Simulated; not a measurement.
# GaN: geometry relaxation

GaN (Cmc2₁, 4 atoms in the cell), computed with DFT PBEsol, scalar-relativistic, plane waves, PAW, no spin polarisation.

The structure derives from an entry of the Crystallography Open Database. It belongs to a series of runs on one base structure; here: film's bulk on the substrate's plane, third vector and atoms relaxed. Figures and captions count atoms from 1; the log counts them from 0 in places.

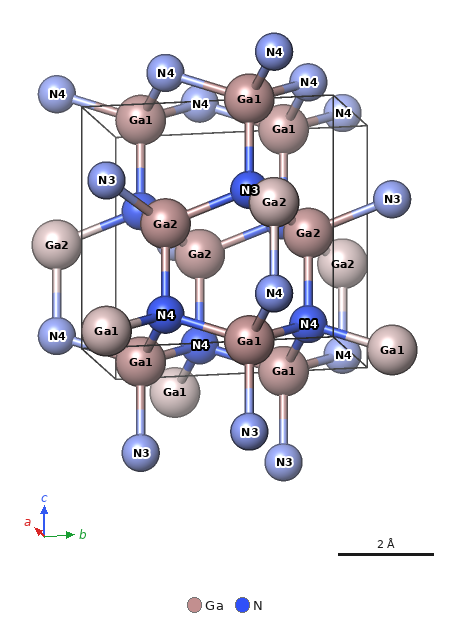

Figure 1. The starting structure (ball-and-stick view of the cell 2 times as large as that of the calculation, set on its symmetry axes, seen at an oblique angle; neighbours outside the cell are drawn fainter; atoms are numbered from 1 in the order of the input). An atom can appear more than once, as a periodic image. Near neighbours in the periodic cell (some may lie outside the picture): Ga has 4 N at 1.93 to 1.96 Å; N has 4 Ga at 1.93 to 1.96 Å.

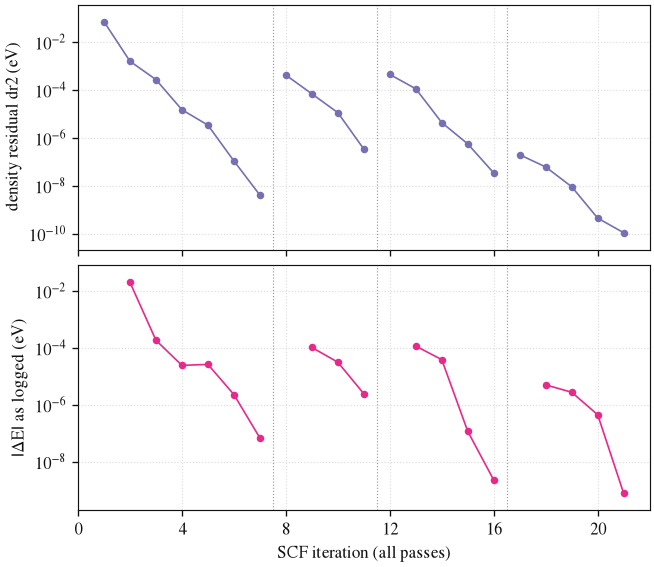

Figure 2. Convergence of the self-consistent field: density residual dr2 and size of the energy change against the SCF iteration. The dotted lines part the SCF passes of the relaxation: geometry steps, rejected trials and re-solves on a re-selected basis. The passes take 7, 4, 5 and 5 iterations.

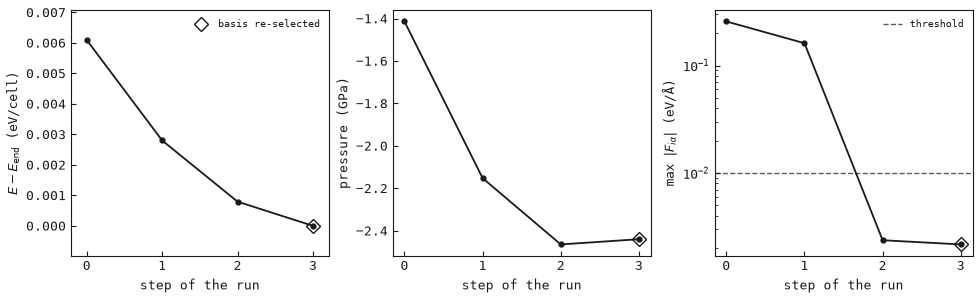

Figure 3. Progress of the relaxation, step by step (the first geometry is step 0 here and step 1 in the log).

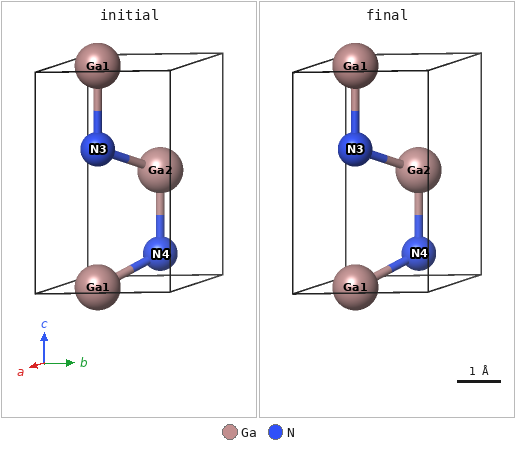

Figure 4. Before (left) and after (right) the relaxation, at one scale (ball-and-stick view of the reduced cell, seen slightly off an axis). The energy falls by 5.3 meV per cell of the calculation in 2 geometry steps. The largest force component goes from 0.26 to 0.0022 eV/Å. Pressure: −1.41 GPa at the start and −2.44 GPa at the end. The largest moves relative to the cell, 0.012 Å, are those of N3 and N4. Largest moves by element: N 0.012 Å, Ga 0.003 Å. The drawn cell changes as follows: a = b 3.166 → 3.178 Å (+0.4 %), c stays at 5.214 Å, γ 118.7° → 118.9°; the volume changes by +0.5 %. Among the contacts that change: Ga1–N4 1.926 → 1.949 Å. The space group stays Cmc2_1 (No. 36). A last SCF at the same geometry on a re-selected plane-wave basis shifts the energy by −0.8 meV per cell of the calculation. (Atoms are counted from 1 in the order of the input.)

The input and output of the run follow.

**Input**
```yaml
crystal:
  lattice:
    - [3.2300235075, 0.0, 0.0]
    - [0.0, 5.2142972872, 0.0]
    - [1.6150117538, 0.0, 2.7227452868]
  atoms:
    - { symbol: Ga, position: [0.3333333333, 0.0008058931, 0.3333333333] }
    - { symbol: Ga, position: [0.6666666667, 0.5008058931, 0.6666666667] }
    - { symbol: "N", position: [0.3333333333, 0.6241941069, 0.3333333333] }
    - { symbol: "N", position: [0.6666666667, 0.1241941069, 0.6666666667] }
basis:
  ecutwfc: 420
kpoints:
  mp_grid: { grid: [8, 5, 10] }
hamiltonian:
  xc: pbesol
scf:
  occupations: { method: gaussian, width: 0.02 }
output:
  forces: true
  stress: true
  eigenvalues: true
relax:
  adjacent_minimum: "off"
  f_tol: 0.01
  max_steps: 50
  cell: { fix: [a, b, gamma], stress_tol: 0.1 }
```

Command:
```bash
dft run input.yaml --threads 4 --pin off --max-ram 10240MiB --backend cpu --events-out ev --progress --plain --runs-dir out
```

**The program's output**
```
Warning: crystal.symmetry: narrowed to the stabiliser of the k-point mesh — unitary ops 4 → 2; excluded 2 operations that carry a point of the 8×5×10 mesh (shift [0, 0, 0]) off the mesh (the run samples exactly the mesh kpoints.mp_grid names, as under crystal.symmetry.detect: false, and its converged state has the mesh's symmetry, not the crystal's; ε∞, the Born charges and the force constants of a linear response (`dielectric:` by the response, `phonons.method: dfpt`) are averaged over those of the crystal's operations that the state keeps within a tolerance, where `mesh_tensors`, `unaveraged_element` or `gamma_mean_max_change_ev_ang2` stands beside them; a row that `dielectric.field_direction` solves alone is averaged likewise, with nothing beside; a Γ-centred mesh of equal divisions is mapped onto itself by every operation and keeps the whole group, as does a half-shifted one under kpoints.further_shifts: images)
Engine: dft, x86_64-unknown-linux-gnu
Pseudopotentials: kind: paw
Pseudopotential: Ga, paw, valence charge 13, recommended cutoff 420 eV (normal), Ga.paw
Pseudopotential: N, paw, valence charge 5, recommended cutoff 420 eV (normal), N.paw
Functional definition: PBEsol
  exchange = pbesol_x
  correlation = pbesol_c
Crystal: 4 atoms, lattice volume = 45.857 Å³
Basis set: ecut = 420 eV, 913 PW (Γ), exchange–correlation on 48×72×48 points (8 copies of the dense FFT grid, shifted against one another)
Bands: 22, of which v1, the nominal top of the filled ones, is band 18 counted from 1 (17 counted from 0)
Symmetry: 2 space group operations
k-points: 126 of 400 (time reversal used)
Non-local potential: Ga, projectors of the file, l = 0: 2, l = 1: 2, l = 2: 3, l = 3: 1
Non-local potential: N, projectors of the file, l = 0: 2, l = 1: 2, l = 2: 1
PAW form: soft (Blöchl's): semilocal exchange-correlation on the pseudo side does not see the compensation charge
PAW frozen core: Ga, regenerated for the run's functional, and the local potential with it (the file was generated under x = pbe(κ = 0.804, μ = 0.2195149727645171), c = pbe(β = 0.06672455060314922))
PAW frozen core: N, regenerated for the run's functional, and the local potential with it (the file was generated under x = pbe(κ = 0.804, μ = 0.2195149727645171), c = pbe(β = 0.06672455060314922))
PAW one-centre angular grid: Ga, 590 points (default); XC on 64 Gauss nodes
PAW one-centre angular grid: N, 110 points (default); XC on 64 Gauss nodes
Initial density: superposition of atomic densities (neutral atoms: chi_scale 0, normalization atom), corrected by the library's trained network
Initial wavefunctions: pseudopotential atomic-orbital guess
Functional: x = pbesol(κ = 0.804, μ = 0.12345679012345678), c = pbesol(β = 0.046)
SCF iter   1: F=—  HF=-8245.696180 eV  |F-HF|=—  |Δ(HF+E_count)|=         —  Δρ=1.27e-2  dr2=7.18e-2  ethr=1.77e-3  ⟨swp⟩=5.3  Hψ=11496  notcnv=0
preconditioner: auto → Resta (q_TF=auto, 2.620 Å⁻¹)  ε∞=5.0  [insulator: Δε(μ)=1.657 eV  Ē_g=16.441 eV  σ=0.020 eV  W_gap=1.00  n_scr=22 (ndim 8)  ℏωp=32.9 eV  f_vac=0.008  D(μ)=0.00/eV (n_scr^D=0)  ε∞_Penn≈5.0]
SCF iter   2: F=—  HF=-8245.675961 eV  |F-HF|=—  |Δ(HF+E_count)|=   2.02e-2  Δρ=1.86e-3  dr2=1.60e-3  ethr=2.00e-4  ⟨swp⟩=2.0  Hψ=4694  notcnv=0
SCF iter   3: F=—  HF=-8245.675776 eV  |F-HF|=—  |Δ(HF+E_count)|=   1.86e-4  Δρ=8.89e-4  dr2=2.73e-4  ethr=4.45e-6  ⟨swp⟩=2.2  Hψ=3623  notcnv=0
SCF iter   4: F=—  HF=-8245.675800 eV  |F-HF|=—  |Δ(HF+E_count)|=   2.44e-5  Δρ=1.75e-4  dr2=1.51e-5  ethr=7.60e-7  ⟨swp⟩=2.0  Hψ=5040  notcnv=0
SCF iter   5: F=—  HF=-8245.675774 eV  |F-HF|=—  |Δ(HF+E_count)|=   2.64e-5  Δρ=1.07e-4  dr2=3.44e-6  ethr=4.20e-8  ⟨swp⟩=2.0  Hψ=5027  notcnv=0
SCF iter   6: F=—  HF=-8245.675776 eV  |F-HF|=—  |Δ(HF+E_count)|=   2.30e-6  Δρ=1.80e-5  dr2=1.10e-7  ethr=9.55e-9  ⟨swp⟩=2.8  Hψ=5036  notcnv=0
SCF iter   7: F=-8245.675776 eV  HF=-8245.675776 eV  |F-HF|=5.39e-9  |Δ(HF+E_count)|=   6.85e-8  Δρ=3.17e-6  dr2=4.14e-9  ethr=2.78e-10  ⟨swp⟩=4.0  Hψ=9222  notcnv=0
SCF 1 converged in 7 iterations: F = -8245.675776 eV  dr2 = 4.14e-9
  greatest PAW one-centre occupation: 0.995 electrons in one spin orbital (limit 2), on the Ga atom at site 1 (counted from 0), in its partial waves of l = 2
relax step   1: F+E_penalty+E_count = -8245.67577594 eV  Δ(F+E_penalty+E_count) = +0.000e0 eV  max|allowed force component| = 2.571e-1 eV/Å  Δτ_max = 0.0000 Å  P = -1.414 GPa  Ω = 45.857 Å³  fix = [a, b, gamma]  reactions: a -4.926, b -2.541 GPa  (7 SCF iters, dr2 threshold 1.00e-7 eV, accepted)
Crystal: 4 atoms, lattice volume = 46.028 Å³
Initial density: handed on by an earlier stage of this run
Initial wavefunctions: those handed on with the density
iter 1 solved again at ethr=1.07e-6 eV; its pass at ethr=3.10e-3 eV (dr2=3.87e-4 eV) is discarded
SCF iter   1: F=—  HF=-8245.679208 eV  |F-HF|=—  |Δ(HF+E_count)|=         —  Δρ=1.08e-3  dr2=4.22e-4  ethr=1.07e-6  ⟨swp⟩=2.1  Hψ=14200  notcnv=0
preconditioner: auto → Resta (q_TF=auto, 2.619 Å⁻¹)  ε∞=5.0  [insulator: Δε(μ)=1.732 eV  Ē_g=16.437 eV  σ=0.020 eV  W_gap=1.00  n_scr=22 (ndim 8)  ℏωp=32.8 eV  f_vac=0.007  D(μ)=0.00/eV (n_scr^D=0)  ε∞_Penn≈5.0]
SCF iter   2: F=—  HF=-8245.679104 eV  |F-HF|=—  |Δ(HF+E_count)|=   1.04e-4  Δρ=4.86e-4  dr2=6.95e-5  ethr=1.07e-6  ⟨swp⟩=2.0  Hψ=3496  notcnv=0
SCF iter   3: F=—  HF=-8245.679072 eV  |F-HF|=—  |Δ(HF+E_count)|=   3.15e-5  Δρ=1.75e-4  dr2=1.14e-5  ethr=1.93e-7  ⟨swp⟩=2.0  Hψ=3433  notcnv=0
SCF iter   4: F=-8245.679070 eV  HF=-8245.679070 eV  |F-HF|=3.14e-7  |Δ(HF+E_count)|=   2.45e-6  Δρ=3.06e-5  dr2=3.43e-7  ethr=1.11e-9  ⟨swp⟩=3.1  Hψ=11610  notcnv=0
SCF 2 converged in 4 iterations: F = -8245.679070 eV  dr2 = 3.43e-7
  greatest PAW one-centre occupation: 0.995 electrons in one spin orbital (limit 2), on the Ga atom at site 0 (counted from 0), in its partial waves of l = 2
relax step   2: F+E_penalty+E_count = -8245.67906966 eV  Δ(F+E_penalty+E_count) = -3.294e-3 eV  max|allowed force component| = 1.613e-1 eV/Å  Δτ_max = 0.0057 Å  P = -2.152 GPa  Ω = 46.028 Å³  energy of the carried Pulay correction = -5.585e-4 eV  fix = [a, b, gamma]  reactions: a -5.042, b -2.827 GPa  (4 SCF iters, dr2 threshold 4.00e-7 eV, accepted)
Crystal: 4 atoms, lattice volume = 46.090 Å³
iter 1 solved again at ethr=1.18e-6 eV; its pass at ethr=3.10e-3 eV (dr2=4.24e-4 eV) is discarded
SCF iter   1: F=—  HF=-8245.681230 eV  |F-HF|=—  |Δ(HF+E_count)|=         —  Δρ=1.29e-3  dr2=4.48e-4  ethr=1.18e-6  ⟨swp⟩=2.5  Hψ=13356  notcnv=0
preconditioner: auto → Resta (q_TF=auto, 2.618 Å⁻¹)  ε∞=5.0  [insulator: Δε(μ)=1.713 eV  Ē_g=16.427 eV  σ=0.020 eV  W_gap=1.00  n_scr=22 (ndim 8)  ℏωp=32.8 eV  f_vac=0.007  D(μ)=0.00/eV (n_scr^D=0)  ε∞_Penn≈5.0]
SCF iter   2: F=—  HF=-8245.681114 eV  |F-HF|=—  |Δ(HF+E_count)|=   1.16e-4  Δρ=6.32e-4  dr2=1.13e-4  ethr=1.18e-6  ⟨swp⟩=2.0  Hψ=4881  notcnv=0
SCF iter   3: F=—  HF=-8245.681076 eV  |F-HF|=—  |Δ(HF+E_count)|=   3.87e-5  Δρ=1.05e-4  dr2=4.38e-6  ethr=3.14e-7  ⟨swp⟩=2.0  Hψ=4842  notcnv=0
SCF iter   4: F=—  HF=-8245.681076 eV  |F-HF|=—  |Δ(HF+E_count)|=   1.16e-7  Δρ=4.31e-5  dr2=5.65e-7  ethr=1.22e-8  ⟨swp⟩=2.4  Hψ=4984  notcnv=0
SCF iter   5: F=-8245.681076 eV  HF=-8245.681076 eV  |F-HF|=2.40e-8  |Δ(HF+E_count)|=   2.27e-9  Δρ=9.12e-6  dr2=3.46e-8  ethr=1.11e-9  ⟨swp⟩=4.7  Hψ=11228  notcnv=0
SCF 3 converged in 5 iterations: F = -8245.681076 eV  dr2 = 3.46e-8
relax step   3: F+E_penalty+E_count = -8245.68107580 eV  Δ(F+E_penalty+E_count) = -2.006e-3 eV  max|allowed force component| = 2.375e-3 eV/Å  Δτ_max = 0.0062 Å  P = -2.465 GPa  Ω = 46.090 Å³  energy of the carried Pulay correction = -7.591e-4 eV  fix = [a, b, gamma]  reactions: a -4.578, b -2.813 GPa  (5 SCF iters, dr2 threshold 4.00e-7 eV, accepted)
Initial wavefunctions: pseudopotential atomic-orbital guess (no wavefunctions were taken with the density)
iter 1 solved again at ethr=2.15e-8 eV; its pass at ethr=3.10e-3 eV (dr2=7.75e-6 eV) is discarded
SCF iter   1: F=—  HF=-8245.681871 eV  |F-HF|=—  |Δ(HF+E_count)|=         —  Δρ=9.10e-5  dr2=1.99e-7  ethr=2.15e-8  ⟨swp⟩=3.0  Hψ=19709  notcnv=0
preconditioner: auto → Resta (q_TF=auto, 2.618 Å⁻¹)  ε∞=5.0  [insulator: Δε(μ)=1.717 eV  Ē_g=16.428 eV  σ=0.020 eV  W_gap=1.00  n_scr=22 (ndim 8)  ℏωp=32.8 eV  f_vac=0.007  D(μ)=0.00/eV (n_scr^D=0)  ε∞_Penn≈5.0]
SCF iter   2: F=—  HF=-8245.681866 eV  |F-HF|=—  |Δ(HF+E_count)|=   5.03e-6  Δρ=4.66e-5  dr2=6.17e-8  ethr=5.52e-10  ⟨swp⟩=2.0  Hψ=4861  notcnv=0
SCF iter   3: F=—  HF=-8245.681869 eV  |F-HF|=—  |Δ(HF+E_count)|=   2.77e-6  Δρ=1.76e-5  dr2=9.21e-9  ethr=1.71e-10  ⟨swp⟩=2.4  Hψ=5108  notcnv=0
SCF iter   4: F=—  HF=-8245.681869 eV  |F-HF|=—  |Δ(HF+E_count)|=   4.47e-7  Δρ=1.46e-6  dr2=4.52e-10  ethr=2.56e-11  ⟨swp⟩=2.0  Hψ=4733  notcnv=0
SCF iter   5: F=-8245.681869 eV  HF=-8245.681869 eV  |F-HF|=6.60e-10  |Δ(HF+E_count)|=  7.69e-10  Δρ=7.48e-7  dr2=1.11e-10  ethr=1.00e-12  ⟨swp⟩=4.0  Hψ=10044  notcnv=0
SCF 4 converged in 5 iterations: F = -8245.681869 eV  dr2 = 1.11e-10
relax step   4: F+E_penalty+E_count = -8245.68186948 eV  Δ(F+E_penalty+E_count) = -7.937e-4 eV  max|allowed force component| = 2.170e-3 eV/Å  Δτ_max = 0.0000 Å  P = -2.440 GPa  Ω = 46.090 Å³  fix = [a, b, gamma]  reactions: a -4.571, b -2.791 GPa  stress off target by 4.13e-2 GPa on what of the cell is left free  SCF on the basis re-selected at this cell (its energy is not comparable with the rows above)  (5 SCF iters)
basis re-selected at this cell: Δ(F+E_penalty+E_count) = -7.937e-4 eV, ΔP = +0.025 GPa vs the last step (what re-selecting the basis moved, of the pressure what is left beyond the Pulay correction that the steps carried, after the strain that the cell walked since its last selection, with what the two solves' SCF thresholds leave and, on support functions, any second-order correction that the steps lacked; it is no measure of the basis error at this ecutwfc). This SCF's stress stands 4.13e-2 GPa from its target on what of the cell is left free (relax.cell.stress_tol is 1.00e-1 GPa) and its largest allowed force component is 2.17e-3 eV/Å (relax.f_tol is 1.00e-2 eV/Å): within both
SCF converged after 5 iterations
Free energy (F): -8245.681869 eV
Harris-Foulkes:  -8245.681869 eV  (|F-HF|=6.60e-10)
Internal energy: -8245.681869 eV  (E = F + TS)
E sigma→0 (E₀):  -8245.681869 eV
Fermi energy:    10.345860 eV
--- Per-component energies (eV) ---
  E_band       = -19.526549
  E_kinetic    = 492.416912
  E_local      = -3917.722166  (includes V_loc(G=0)·N_el)
  E_nonlocal   = 950.976763
  E_hartree    = 1798.317125
  E_xc         = -254.982416
  E_vxc        = -267.212746  (∫ρ·V_xc dr)
  E_paw        = -4152.128568  (= ΣΔE_a)
  E_vpaw       = -874.619897  (= ΣTr[D̂ρ^β])
  E_aug_tail   = 0.000093  (compensation charges beyond the density's cutoff)
  E_ewald      = -3164.341766
  E_core_change = 1.782153  (= ΣΔE_core)
  E_smearing   = -0.000000  (= −TS)
  E_closure    = 0.000000  (closes the sum)
  Σ components = -8245.681869   (vs F -8245.681869, Δ=0.00e0)
--- Forces (eV/Å), atoms counted from 1 ---
  atom   1  Ga    -0.00000523    -0.00161467    -0.00217048
  atom   2  Ga     0.00000523    -0.00161467     0.00217048
  atom   3  N      0.00000898     0.00161541    -0.00077292
  atom   4  N     -0.00000898     0.00161541     0.00077292
  max |Σ_I F_I| component: 1.49e-6 eV/Å
--- Stress (GPa, compression-positive) ---
       -4.570732       0.000000      -0.000157
        0.000000      -2.790611       0.000000
       -0.000157       0.000000       0.041321
  P = ⅓ Tr σ = -2.4400 GPa (-24.400 kbar)
--- Band table (eV; the first three rows and the last of 126) ---
  k-point 0: bands = ["-6.4728", "-5.5857", "-4.0510", "-4.0431", "-4.0268", "-3.9837", "-3.9680", "-3.7892", "-3.7885", "-3.6957", "-3.6907", "-2.4313", "2.3498", "8.3081", "8.4902", "9.3660", "9.3745", "9.4873", "11.2044", "13.5452", "18.4403", "19.0274"]
  k-point 1: bands = ["-6.3736", "-5.5610", "-4.0391", "-4.0283", "-3.9966", "-3.9636", "-3.9579", "-3.7979", "-3.7897", "-3.7118", "-3.6885", "-2.3581", "2.4961", "7.7729", "8.0940", "8.6251", "9.2692", "9.2823", "11.9868", "14.1288", "18.1799", "18.6159"]
  k-point 2: bands = ["-6.1187", "-5.5063", "-4.0046", "-3.9959", "-3.9406", "-3.9109", "-3.8696", "-3.8187", "-3.7841", "-3.7342", "-3.6833", "-2.1582", "2.9102", "6.2769", "7.2811", "7.5969", "8.9776", "9.0012", "13.0866", "14.9678", "17.1350", "18.0182"]
  k-point 125: bands = ["-5.4916", "-5.4402", "-4.0006", "-3.9656", "-3.8954", "-3.8392", "-3.7835", "-3.7388", "-3.6990", "-3.6914", "-2.4022", "-2.2287", "2.6448", "3.0138", "7.0127", "7.3085", "7.8036", "7.8315", "13.4393", "14.1055", "16.8785", "17.2894"]
--- Relaxed structure (3 steps of the walk, 3 accepted, 1 SCFs on fresh bases) ---
  F+E_penalty+E_count = -8245.68186948 eV   max|allowed force component| = 2.170e-3 eV/Å   (the final SCF, on the basis selected at the relaxed cell)
  cell:  # Å, volume = 46.0901 Å³
    - [3.2300235074989967, 6.585344878536995e-27, 2.5463722748366893e-6]
    - [1.0603885163225287e-26, 5.2142972872, -2.938441640540269e-18]
    - [1.6150139002617465, -1.5343636293597568e-18, 2.7365668789546658]
  atoms:
    - { symbol: Ga, position: [0.3327021181690908, 0.0007008691550627284, 0.33459573168726253] }
    - { symbol: Ga, position: [0.667297881830909, 0.5007008691550626, 0.6654042683127374] }
    - { symbol: N, position: [0.33116130218003426, 0.6242991308449373, 0.33767815766803916] }
    - { symbol: N, position: [0.6688386978199656, 0.12429913084493725, 0.6623218423319608] }
```

**Trajectory as extended XYZ (Å, eV, eV/Å), 4 frames, from step=1 to step=4**
```
4
Lattice="3.2300 0.0000 0.0000 0.0000 5.2143 0.0000 1.6150 0.0000 2.7227" Properties=species:S:1:pos:R:3:forces:R:3 step=1 energy=-8245.67578 pressure_GPa=-1.41
Ga    1.6150    0.0042    0.9076    0.0000  -0.0477   0.2201
Ga    3.2300    2.6114    1.8152    0.0000  -0.0477  -0.2201
N     1.6150    3.2547    0.9076    0.0000   0.0477   0.2571
N     3.2300    0.6476    1.8152    0.0000   0.0477  -0.2571
4
Lattice="3.2300 0.0000 0.0000 0.0000 5.2143 0.0000 1.6150 0.0000 2.7329" Properties=species:S:1:pos:R:3:forces:R:3 step=2 energy=-8245.67907 pressure_GPa=-2.15
Ga    1.6150    0.0046    0.9085    0.0000  -0.0339   0.1553
Ga    3.2300    2.6118    1.8244    0.0000  -0.0339  -0.1553
N     1.6150    3.2543    0.9167    0.0000   0.0338   0.1613
N     3.2300    0.6472    1.8162    0.0000   0.0338  -0.1613
4
Lattice="3.2300 0.0000 0.0000 0.0000 5.2143 0.0000 1.6150 0.0000 2.7366" Properties=species:S:1:pos:R:3:forces:R:3 step=3 energy=-8245.68108 pressure_GPa=-2.46
Ga    1.6150    0.0037    0.9156    0.0000  -0.0015  -0.0024
Ga    3.2300    2.6108    1.8209    0.0000  -0.0015   0.0024
N     1.6150    3.2553    0.9241    0.0000   0.0015  -0.0009
N     3.2300    0.6481    1.8125    0.0000   0.0015   0.0009
4
Lattice="3.2300 0.0000 0.0000 0.0000 5.2143 0.0000 1.6150 0.0000 2.7366" Properties=species:S:1:pos:R:3:forces:R:3 step=4 energy=-8245.68187 pressure_GPa=-2.44
Ga    1.6150    0.0037    0.9156    0.0000  -0.0016  -0.0022
Ga    3.2300    2.6108    1.8209    0.0000  -0.0016   0.0022
N     1.6150    3.2553    0.9241    0.0000   0.0016  -0.0008
N     3.2300    0.6481    1.8125    0.0000   0.0016   0.0008
```

**Key numbers**

```json
{"quantity": "outcome", "value": "converged"}
{"quantity": "space group (tolerance 0.01 Å)", "value": "Cmc2₁ (36)"}
{"quantity": "electrons treated", "value": "36"}
{"quantity": "free energy", "value": "−8245.6819 eV"}
{"quantity": "Fermi energy", "value": "10.346 eV"}
{"quantity": "gap on the k-point mesh", "value": "1.72 eV"}
{"quantity": "pressure", "value": "−2.44 GPa"}
{"quantity": "final volume", "value": "46.09 Å³"}
{"quantity": "largest force (length of the vector) at the end", "value": "0.003 eV/Å"}
{"quantity": "final cell", "value": "a = 3.230 Å, b = 5.214 Å, c = 3.178 Å, α = 90.00°, β = 59.45°, γ = 90.00°"}
{"quantity": "hardware", "value": "4 threads of AMD EPYC (Zen 3), 192 GiB of memory available, shared host"}
{"quantity": "wall time", "value": "12 s (CPU time 43 s)"}
{"quantity": "peak memory", "value": "0.52 GiB"}
```

The program warns: the k-point mesh lowers the symmetry that the run can use.
